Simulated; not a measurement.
# CH₅AlFN: a few dozen steps of dynamics

Aim: follow CH₅AlFN for 50 steps at constant energy (300 K) and see how far bonds stretch and how energy moves between motion and potential.

The runs use an electronic-structure code, Gaussian basis; revPBE/6-31G* with D3(BJ) with three-body dispersion.

### Step 1. The geometry

The structure was relaxed beforehand with PBE0-D4 in a triple-zeta def2 set.

9 atoms, charge 0, spin multiplicity 1.

Atoms are counted from 1 here; the program's logs count them from 0.

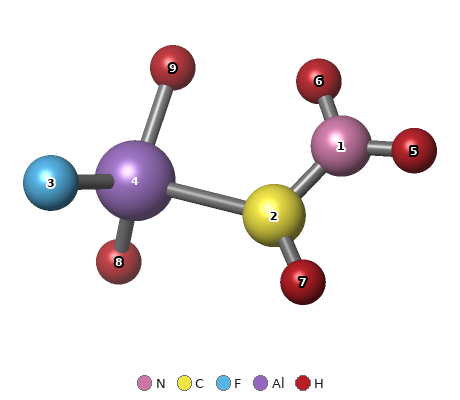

The structure; nitrogen pink, carbon yellow, fluorine blue, aluminium purple, hydrogen red; atoms are numbered from 1 in the order of the file.

### Step 2. Dynamics

in.yaml

```yaml
crystal:
  periodic: [false, false, false]
  atoms:
    - {symbol: N, position_ang: [-0.145567, 1.174434, -0.849780]}
    - {symbol: C, position_ang: [0.449492, 0.041531, -0.733072]}
    - {symbol: F, position_ang: [1.370181, -1.219917, 1.832129]}
    - {symbol: Al, position_ang: [-0.064868, -1.001830, 0.994327]}
    - {symbol: H, position_ang: [-0.055079, 1.801822, -1.641204]}
    - {symbol: H, position_ang: [-0.758858, 1.453501, -0.080811]}
    - {symbol: H, position_ang: [1.093950, -0.191981, -1.584575]}
    - {symbol: H, position_ang: [-0.811356, -2.326688, 0.503695]}
    - {symbol: H, position_ang: [-0.989294, 0.222928, 1.542192]}
basis:
  gaussian: {orbitals: "6-31G*"}
hamiltonian: {xc: {name: revPBE}, dispersion: d3bjatm}
md: {timestep: 0.5 fs, n_steps: 50, ensemble: nve, temperature: 300, initial_velocities: maxwell_boltzmann, seed: 569}
```

Launch:

```console
dft run in.yaml --threads 2 --pin off --events-out ev --progress --plain --max-ram 4352MiB
```

Log:

```text
Functional definition: revPBE
  name "revPBE"
  cite "Zhang & Yang, Phys. Rev. Lett. 80, 890 (1998) doi:10.1103/PhysRevLett.80.890"
  cite "Perdew, Burke & Ernzerhof, Phys. Rev. Lett. 77, 3865 (1996) doi:10.1103/PhysRevLett.77.3865"
  parameter kappa = 1.245
  parameter beta = 0.06672455060314922
  exchange = pbe_x(kappa = kappa, mu = beta*pi^2/3)
  correlation = pbe_c(beta = beta)
903 factors; their error is unknown
mean field evaluation 1: about -11913.8376 eV, gradient 5.2e1 eV
mean field evaluation 2: about -11903.6551 eV, gradient 9.5e1 eV
mean field evaluation 4: about -11919.0606 eV, gradient 3.7e0 eV
mean field evaluation 8: about -11919.0950 eV, gradient 1.8e-1 eV
mean field evaluation 16: about -11919.0493 eV, gradient 9.5e-5 eV
mean field -11919.04934719 eV, -438.0169844873 hartree, gradient 1.1e-5 eV, S^2 0.000000; 0 other end points of the search recorded, 0 dependent functions left out
the calculation of the forces begins
reference -11919.04940467 eV, -438.0169865996 hartree; 20, 20 occupied and 54, 54 virtual orbitals, 903 factors
md step     0: t =     0.00 fs  T =   300.0 K  F+E_penalty+E_count = -11919.41543076 eV  E_kin = 0.271446 eV  conserved = -11919.14398476 eV  (26 SCF iters)
these checks for a lower state are left out or cut short: starts, cluster_reference, orbital_swaps, neighbouring_geometries, increment
903 factors; their error is unknown
mean field -11919.04761198 eV, -438.0169207198 hartree, gradient 5.4e-6 eV, S^2 0.000000; 0 other end points of the search recorded, 0 dependent functions left out
the calculation of the forces begins
reference -11919.04766932 eV, -438.0169228269 hartree; 20, 20 occupied and 54, 54 virtual orbitals, 903 factors
md step     1: t =     0.50 fs  T =   297.8 K  F+E_penalty+E_count = -11919.41344571 eV  E_kin = 0.269427 eV  conserved = -11919.14401829 eV  (31 SCF iters)
these checks for a lower state are left out or cut short: starts, cluster_reference, orbital_swaps, neighbouring_geometries, increment
903 factors; their error is unknown
mean field evaluation 32: about -11919.0277 eV, gradient 5.6e-6 eV
mean field -11919.02770449 eV, -438.0161891327 hartree, gradient 5.6e-6 eV, S^2 0.000000; 0 other end points of the search recorded, 0 dependent functions left out
the calculation of the forces begins
reference -11919.02776168 eV, -438.0161912346 hartree; 20, 20 occupied and 54, 54 virtual orbitals, 903 factors
md step     2: t =     1.00 fs  T =   275.8 K  F+E_penalty+E_count = -11919.39325440 eV  E_kin = 0.249567 eV  conserved = -11919.14368703 eV  (31 SCF iters)
[... from here on, the SCF cycles and remarks between the steps are left out ...]
md step     3: t =     1.50 fs  T =   239.3 K  F+E_penalty+E_count = -11919.35963149 eV  E_kin = 0.216486 eV  conserved = -11919.14314588 eV  (31 SCF iters)
md step     4: t =     2.00 fs  T =   197.0 K  F+E_penalty+E_count = -11919.32080341 eV  E_kin = 0.178234 eV  conserved = -11919.14256913 eV  (31 SCF iters)
md step     5: t =     2.50 fs  T =   158.7 K  F+E_penalty+E_count = -11919.28573457 eV  E_kin = 0.143637 eV  conserved = -11919.14209744 eV  (31 SCF iters)
md step     6: t =     3.00 fs  T =   132.7 K  F+E_penalty+E_count = -11919.26185464 eV  E_kin = 0.120033 eV  conserved = -11919.14182116 eV  (32 SCF iters)
md step     7: t =     3.50 fs  T =   123.5 K  F+E_penalty+E_count = -11919.25354999 eV  E_kin = 0.111766 eV  conserved = -11919.14178359 eV  (31 SCF iters)
md step     8: t =     4.00 fs  T =   132.0 K  F+E_penalty+E_count = -11919.26142070 eV  E_kin = 0.119433 eV  conserved = -11919.14198790 eV  (31 SCF iters)
md step     9: t =     4.50 fs  T =   154.5 K  F+E_penalty+E_count = -11919.28221914 eV  E_kin = 0.139820 eV  conserved = -11919.14239946 eV  (31 SCF iters)
md step    10: t =     5.00 fs  T =   184.0 K  F+E_penalty+E_count = -11919.30943775 eV  E_kin = 0.166495 eV  conserved = -11919.14294225 eV  (31 SCF iters)
md step    11: t =     5.50 fs  T =   211.2 K  F+E_penalty+E_count = -11919.33459069 eV  E_kin = 0.191097 eV  conserved = -11919.14349327 eV  (31 SCF iters)
md step    12: t =     6.00 fs  T =   226.9 K  F+E_penalty+E_count = -11919.34922787 eV  E_kin = 0.205338 eV  conserved = -11919.14389007 eV  (31 SCF iters)
md step    13: t =     6.50 fs  T =   225.0 K  F+E_penalty+E_count = -11919.34750885 eV  E_kin = 0.203542 eV  conserved = -11919.14396722 eV  (31 SCF iters)
md step    14: t =     7.00 fs  T =   204.5 K  F+E_penalty+E_count = -11919.32871101 eV  E_kin = 0.185079 eV  conserved = -11919.14363152 eV  (30 SCF iters)
md step    15: t =     7.50 fs  T =   171.9 K  F+E_penalty+E_count = -11919.29850384 eV  E_kin = 0.155551 eV  conserved = -11919.14295266 eV  (31 SCF iters)
md step    16: t =     8.00 fs  T =   138.7 K  F+E_penalty+E_count = -11919.26769204 eV  E_kin = 0.125496 eV  conserved = -11919.14219587 eV  (26 SCF iters)
md step    17: t =     8.50 fs  T =   117.5 K  F+E_penalty+E_count = -11919.24805768 eV  E_kin = 0.106334 eV  conserved = -11919.14172321 eV  (32 SCF iters)
md step    18: t =     9.00 fs  T =   116.1 K  F+E_penalty+E_count = -11919.24687306 eV  E_kin = 0.105091 eV  conserved = -11919.14178195 eV  (32 SCF iters)
md step    19: t =     9.50 fs  T =   133.6 K  F+E_penalty+E_count = -11919.26322150 eV  E_kin = 0.120890 eV  conserved = -11919.14233131 eV  (31 SCF iters)
md step    20: t =    10.00 fs  T =   160.8 K  F+E_penalty+E_count = -11919.28860689 eV  E_kin = 0.145537 eV  conserved = -11919.14307007 eV  (32 SCF iters)
md step    21: t =    10.50 fs  T =   185.5 K  F+E_penalty+E_count = -11919.31145117 eV  E_kin = 0.167809 eV  conserved = -11919.14364168 eV  (32 SCF iters)
md step    22: t =    11.00 fs  T =   197.5 K  F+E_penalty+E_count = -11919.32251453 eV  E_kin = 0.178679 eV  conserved = -11919.14383572 eV  (32 SCF iters)
md step    23: t =    11.50 fs  T =   193.0 K  F+E_penalty+E_count = -11919.31824598 eV  E_kin = 0.174599 eV  conserved = -11919.14364731 eV  (32 SCF iters)
md step    24: t =    12.00 fs  T =   174.4 K  F+E_penalty+E_count = -11919.30105420 eV  E_kin = 0.157843 eV  conserved = -11919.14321134 eV  (31 SCF iters)
md step    25: t =    12.50 fs  T =   148.8 K  F+E_penalty+E_count = -11919.27736702 eV  E_kin = 0.134664 eV  conserved = -11919.14270261 eV  (32 SCF iters)
md step    26: t =    13.00 fs  T =   124.5 K  F+E_penalty+E_count = -11919.25495033 eV  E_kin = 0.112682 eV  conserved = -11919.14226798 eV  (32 SCF iters)
md step    27: t =    13.50 fs  T =   108.9 K  F+E_penalty+E_count = -11919.24056189 eV  E_kin = 0.098560 eV  conserved = -11919.14200209 eV  (33 SCF iters)
md step    28: t =    14.00 fs  T =   106.6 K  F+E_penalty+E_count = -11919.23838548 eV  E_kin = 0.096438 eV  conserved = -11919.14194795 eV  (32 SCF iters)
md step    29: t =    14.50 fs  T =   118.5 K  F+E_penalty+E_count = -11919.24928427 eV  E_kin = 0.107178 eV  conserved = -11919.14210623 eV  (33 SCF iters)
md step    30: t =    15.00 fs  T =   141.8 K  F+E_penalty+E_count = -11919.27077190 eV  E_kin = 0.128332 eV  conserved = -11919.14243967 eV  (31 SCF iters)
md step    31: t =    15.50 fs  T =   171.0 K  F+E_penalty+E_count = -11919.29762718 eV  E_kin = 0.154753 eV  conserved = -11919.14287445 eV  (32 SCF iters)
md step    32: t =    16.00 fs  T =   198.7 K  F+E_penalty+E_count = -11919.32311196 eV  E_kin = 0.179808 eV  conserved = -11919.14330436 eV  (31 SCF iters)
md step    33: t =    16.50 fs  T =   217.8 K  F+E_penalty+E_count = -11919.34069323 eV  E_kin = 0.197087 eV  conserved = -11919.14360619 eV  (28 SCF iters)
md step    34: t =    17.00 fs  T =   223.6 K  F+E_penalty+E_count = -11919.34597743 eV  E_kin = 0.202301 eV  conserved = -11919.14367620 eV  (30 SCF iters)
md step    35: t =    17.50 fs  T =   215.3 K  F+E_penalty+E_count = -11919.33828557 eV  E_kin = 0.194809 eV  conserved = -11919.14347639 eV  (31 SCF iters)
md step    36: t =    18.00 fs  T =   196.8 K  F+E_penalty+E_count = -11919.32116257 eV  E_kin = 0.178096 eV  conserved = -11919.14306698 eV  (31 SCF iters)
md step    37: t =    18.50 fs  T =   175.5 K  F+E_penalty+E_count = -11919.30135109 eV  E_kin = 0.158752 eV  conserved = -11919.14259879 eV  (31 SCF iters)
md step    38: t =    19.00 fs  T =   159.3 K  F+E_penalty+E_count = -11919.28639209 eV  E_kin = 0.144135 eV  conserved = -11919.14225758 eV  (31 SCF iters)
md step    39: t =    19.50 fs  T =   154.2 K  F+E_penalty+E_count = -11919.28171739 eV  E_kin = 0.139530 eV  conserved = -11919.14218708 eV  (32 SCF iters)
md step    40: t =    20.00 fs  T =   161.4 K  F+E_penalty+E_count = -11919.28843496 eV  E_kin = 0.146014 eV  conserved = -11919.14242101 eV  (31 SCF iters)
md step    41: t =    20.50 fs  T =   176.8 K  F+E_penalty+E_count = -11919.30284561 eV  E_kin = 0.159990 eV  conserved = -11919.14285532 eV  (31 SCF iters)
md step    42: t =    21.00 fs  T =   193.2 K  F+E_penalty+E_count = -11919.31807230 eV  E_kin = 0.174782 eV  conserved = -11919.14329075 eV  (31 SCF iters)
md step    43: t =    21.50 fs  T =   202.9 K  F+E_penalty+E_count = -11919.32712125 eV  E_kin = 0.183584 eV  conserved = -11919.14353699 eV  (31 SCF iters)
md step    44: t =    22.00 fs  T =   201.5 K  F+E_penalty+E_count = -11919.32581635 eV  E_kin = 0.182307 eV  conserved = -11919.14350949 eV  (30 SCF iters)
md step    45: t =    22.50 fs  T =   188.9 K  F+E_penalty+E_count = -11919.31417092 eV  E_kin = 0.170920 eV  conserved = -11919.14325077 eV  (31 SCF iters)
md step    46: t =    23.00 fs  T =   169.0 K  F+E_penalty+E_count = -11919.29583234 eV  E_kin = 0.152951 eV  conserved = -11919.14288163 eV  (31 SCF iters)
md step    47: t =    23.50 fs  T =   147.8 K  F+E_penalty+E_count = -11919.27628010 eV  E_kin = 0.133746 eV  conserved = -11919.14253442 eV  (31 SCF iters)
md step    48: t =    24.00 fs  T =   130.9 K  F+E_penalty+E_count = -11919.26078067 eV  E_kin = 0.118474 eV  conserved = -11919.14230688 eV  (30 SCF iters)
md step    49: t =    24.50 fs  T =   122.2 K  F+E_penalty+E_count = -11919.25282748 eV  E_kin = 0.110582 eV  conserved = -11919.14224589 eV  (30 SCF iters)
these checks for a lower state are left out or cut short: starts, cluster_reference, orbital_swaps, neighbouring_geometries, increment
903 factors; their error is unknown
mean field -11918.89637906 eV, -438.0113630123 hartree, gradient 6.1e-6 eV, S^2 0.000000; 0 other end points of the search recorded, 0 dependent functions left out
the calculation of the forces begins
reference -11918.89643625 eV, -438.0113651140 hartree; 20, 20 occupied and 54, 54 virtual orbitals, 903 factors
903 factors; their error is unknown
mean field evaluation 416: about -11918.9474 eV, gradient 1.8e-1 eV
mean field -11918.89637906 eV, -438.0113630123 hartree, gradient 2.0e-5 eV, S^2 0.000000; 1 other end points of the search recorded, 0 dependent functions left out
the calculation of the forces begins
reference -11918.89643625 eV, -438.0113651140 hartree; 20, 20 occupied and 54, 54 virtual orbitals, 903 factors
md step    50: t =    25.00 fs  T =   122.7 K  F+E_penalty+E_count = -11919.25336707 eV  E_kin = 0.111019 eV  conserved = -11919.14234799 eV  (27 SCF iters)
Total energy: -11919.25342426 eV, -438.0244841814 hartree
Atom 0 at    -0.159854     1.167644    -0.876646 Å, force    -1.351328     2.431960     0.328701 eV/Å
Atom 1 at     0.492668     0.080450    -0.775543 Å, force     1.633818    -2.355891    -0.569826 eV/Å
Atom 2 at     1.424638    -1.234401     1.841176 Å, force    -1.155766     0.142886    -0.541566 eV/Å
Atom 3 at    -0.112866    -1.012411     1.016112 Å, force     1.256382     0.311491     0.340650 eV/Å
Atom 4 at    -0.008783     1.920777    -1.583662 Å, force    -0.238566    -0.411593     0.269762 eV/Å
Atom 5 at    -0.853030     1.365280    -0.086006 Å, force     0.660827    -0.066077    -0.762392 eV/Å
Atom 6 at     1.253690    -0.090885    -1.638247 Å, force    -0.987998     0.272351     1.214691 eV/Å
Atom 7 at    -0.927786    -2.327768     0.597315 Å, force    -0.019561    -0.133377    -0.059038 eV/Å
Atom 8 at    -1.042272     0.279007     1.575663 Å, force     0.202192    -0.191749    -0.220982 eV/Å
Dipole moment:    -0.104814     1.033734    -1.147834 e Å
```

Run time: 64 s. Hardware: 2 threads of Intel Xeon Platinum 8488C, shared host.

### Step 3. The trajectory

Every 4 steps, with energies from the start:

```
time (fs)  T (K)  potential (meV)  conserved (meV)  C2–H7 (Å)
      0.0    300              0.0             0.00      1.093
      2.0    197             94.6             1.42      1.155
      4.0    132            154.0             2.00      1.165
      6.0    227             66.2             0.10      1.116
      8.0    139            147.7             1.79      1.057
     10.0    161            126.8             0.92      1.064
     12.0    174            114.4             0.77      1.128
     14.0    107            177.0             2.04      1.170
     16.0    199             92.3             0.68      1.150
     18.0    197             94.3             0.92      1.085
     20.0    161            127.0             1.56      1.049
     22.0    201             89.6             0.48      1.088
     24.0    131            154.6             1.68      1.148
```

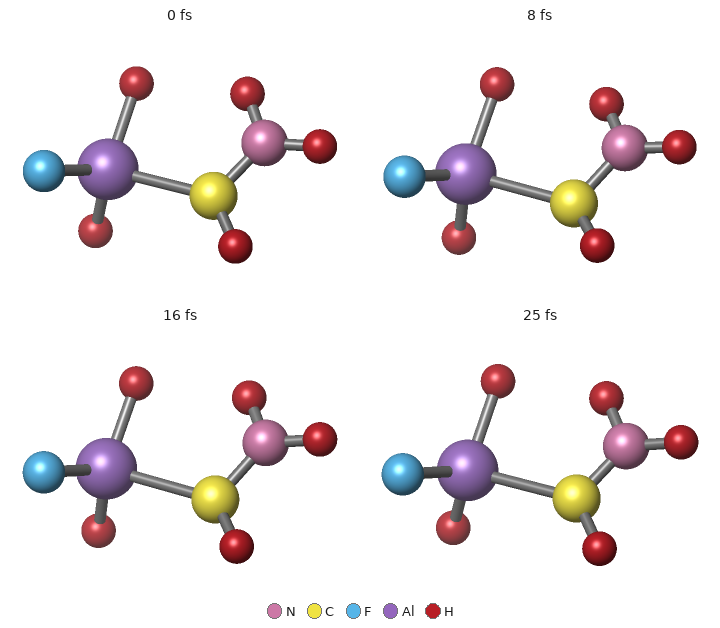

Four frames; sticks are those of the first frame.

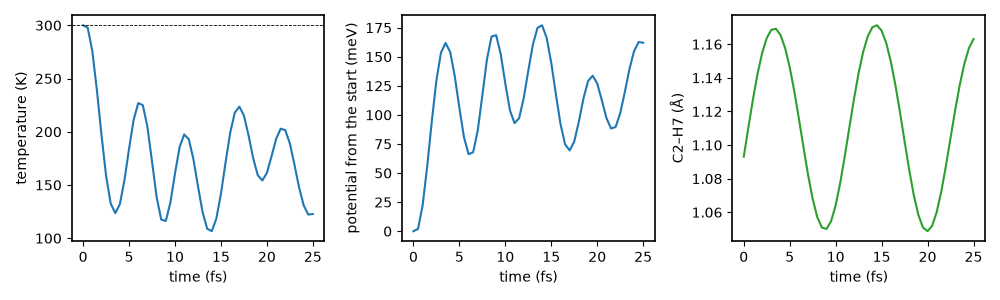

Temperature (the set value dashed), potential energy and the bond that swings most.

Positions (Å) and forces (eV/Å) at 25.0 fs:

```xyz
9

N    -0.160    1.168   -0.877   -1.351    2.432    0.329
C     0.493    0.080   -0.776    1.634   -2.356   -0.570
F     1.425   -1.234    1.841   -1.156    0.143   -0.542
Al   -0.113   -1.012    1.016    1.256    0.311    0.341
H    -0.009    1.921   -1.584   -0.239   -0.412    0.270
H    -0.853    1.365   -0.086    0.661   -0.066   -0.762
H     1.254   -0.091   -1.638   -0.988    0.272    1.215
H    -0.928   -2.328    0.597   -0.020   -0.133   -0.059
H    -1.042    0.279    1.576    0.202   -0.192   -0.221
```

### Step 4. What came out

| quantity | value |
| --- | --- |
| length | 50 steps of 0.5 fs |
| temperature, first and last frame | 300, 123 K |
| temperature, second half | mean 165 K, from 107 to 224 K |
| swing of the potential | 177 meV |
| largest change of the conserved energy | 2.26 meV |
| range of C2–H7 | 1.049 to 1.171 Å |

**Reading.** The temperature starts at 300 K and ranges from 107 to 300 K; in so small a system it swings widely. The conserved energy moves by 2.26 meV, 1.3 % of the potential's swing, so the step is short enough for this stretch. C2–H7 swings as far as any bond, by 0.12 Å; no bond breaks. A run of 25 fs gives no averages.
